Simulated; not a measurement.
# H$_{2}$: geometry relaxation

The run: geometry relaxation of H$_{2}$. Method and program: RKS PBE0-D4/def2-TZVP.

Figures and captions count atoms from 1; the log counts them from 0 in places.

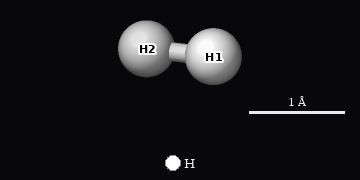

*The input geometry (ball-and-stick view, seen at a tilt; atoms are numbered from 1 in the order of the input).*

**The input**
```yaml
crystal:
  periodic: [false, false, false]
  atoms:
    - {symbol: H, position_ang: [-1.605055, -1.205990, 1.654518]}
    - {symbol: H, position_ang: [-0.945662, -1.354610, 1.971297]}
basis:
  gaussian: {orbitals: def2-TZVP}
hamiltonian: {xc: pbe0, dispersion: d4}
relax: {f_tol: 0.005, max_steps: 200}
```

Run as:
```bash
dft run in.yaml --threads 4 --pin off --events-out ev --progress --plain --max-ram 9574MiB
```

**What the program printed**
```
Functional definition: PBE0
  name "PBE0"
  cite "Adamo & Barone, J. Chem. Phys. 110, 6158 (1999) doi:10.1063/1.478522"
  cite "Perdew, Burke & Ernzerhof, Phys. Rev. Lett. 77, 3865 (1996) doi:10.1103/PhysRevLett.77.3865"
  parent pbe
  parameter a = 0.25
  parameter kappa = 0.804
  parameter beta = 0.06672455060314922
  exchange = (1 - a)*pbe_x(kappa = kappa, mu = beta*pi^2/3) + a*exact_x
  correlation = pbe_c(beta = beta)
88 factors; their error is unknown
mean field evaluation 1: about -31.7044 eV, gradient 5.1e0 eV
mean field evaluation 2: about -31.7888 eV, gradient 7.4e-1 eV
mean field evaluation 4: about -31.7886 eV, gradient 6.0e-2 eV
mean field evaluation 8: about -31.7887 eV, gradient 1.7e-5 eV
mean field -31.78865022 eV, -1.1682113486 hartree, gradient 1.7e-5 eV, S^2 0.000000; 0 other end points of the search recorded, 0 dependent functions left out
the calculation of the forces begins
reference -31.78866609 eV, -1.1682119317 hartree; 1, 1 occupied and 11, 11 virtual orbitals, 88 factors
relax step   1: F+E_penalty+E_count = -31.79025689 eV  Δ(F+E_penalty+E_count) = +0.000e0 eV  max|allowed force component| = 1.165e-2 eV/Å  Δτ_max = 0.0000 Å  (15 SCF iters, accepted)
these checks for a lower state are left out or cut short: starts, cluster_reference, orbital_swaps, neighbouring_geometries, increment
88 factors; their error is unknown
mean field -31.78865275 eV, -1.1682114416 hartree, gradient 1.5e-5 eV, S^2 0.000000; 0 other end points of the search recorded, 0 dependent functions left out
the calculation of the forces begins
reference -31.78866862 eV, -1.1682120246 hartree; 1, 1 occupied and 11, 11 virtual orbitals, 88 factors
relax step   2: F+E_penalty+E_count = -31.79025930 eV  Δ(F+E_penalty+E_count) = -2.411e-6 eV  max|allowed force component| = 3.010e-4 eV/Å  Δτ_max = 0.0002 Å  (11 SCF iters, accepted)
88 factors; their error is unknown
mean field evaluation 16: about -31.7887 eV, gradient 1.5e-5 eV
mean field -31.78865275 eV, -1.1682114416 hartree, gradient 1.5e-5 eV, S^2 0.000000; 1 other end points of the search recorded, 0 dependent functions left out
the calculation of the forces begins
reference -31.78866862 eV, -1.1682120245 hartree; 1, 1 occupied and 11, 11 virtual orbitals, 88 factors
Total energy: -31.79027516 eV, -1.1682710639 hartree
Atom 0 at    -1.604898    -1.206025     1.654594 Å, force     0.000302    -0.000068     0.000145 eV/Å
Atom 1 at    -0.945819    -1.354575     1.971221 Å, force    -0.000302     0.000068    -0.000145 eV/Å
Dipole moment:    -0.000000     0.000000    -0.000000 e Å
```

**Trajectory as extended XYZ (Å, eV, eV/Å), 2 frames, from step=1 to step=2**
```
2
Properties=species:S:1:pos:R:3:forces:R:3 step=1 energy=-31.79026
H    -1.6051   -1.2060    1.6545    0.0117  -0.0026   0.0056
H    -0.9457   -1.3546    1.9713   -0.0117   0.0026  -0.0056
2
Properties=species:S:1:pos:R:3:forces:R:3 step=2 energy=-31.79026
H    -1.6049   -1.2060    1.6546    0.0003  -0.0001   0.0001
H    -0.9458   -1.3546    1.9712   -0.0003   0.0001  -0.0001
```

**Summary**

| quantity | value |
| --- | --- |
| outcome | converged |
| total energy | −31.7903 eV |
| mean-field energy | −31.7887 eV |
| dispersion energy | −0.0016 eV |
| SCF solution under orbital rotations | stable |
| largest force (length of the vector) at the end | under 0.001 eV/Å |
| dipole moment | 0.00 D |
| hardware | 4 threads of Oxide Virtual Turin-like, 27 GiB of memory available, shared host |
| peak memory | 0.48 GiB |

Time and hardware: the PBE0-D4/def2-TZVP relaxation behind this (2 atoms in its input) took 0.3 s (wall time) on 4 threads of virtual AMD Turin. The machine was shared, so the time is rough. The program was a development build.
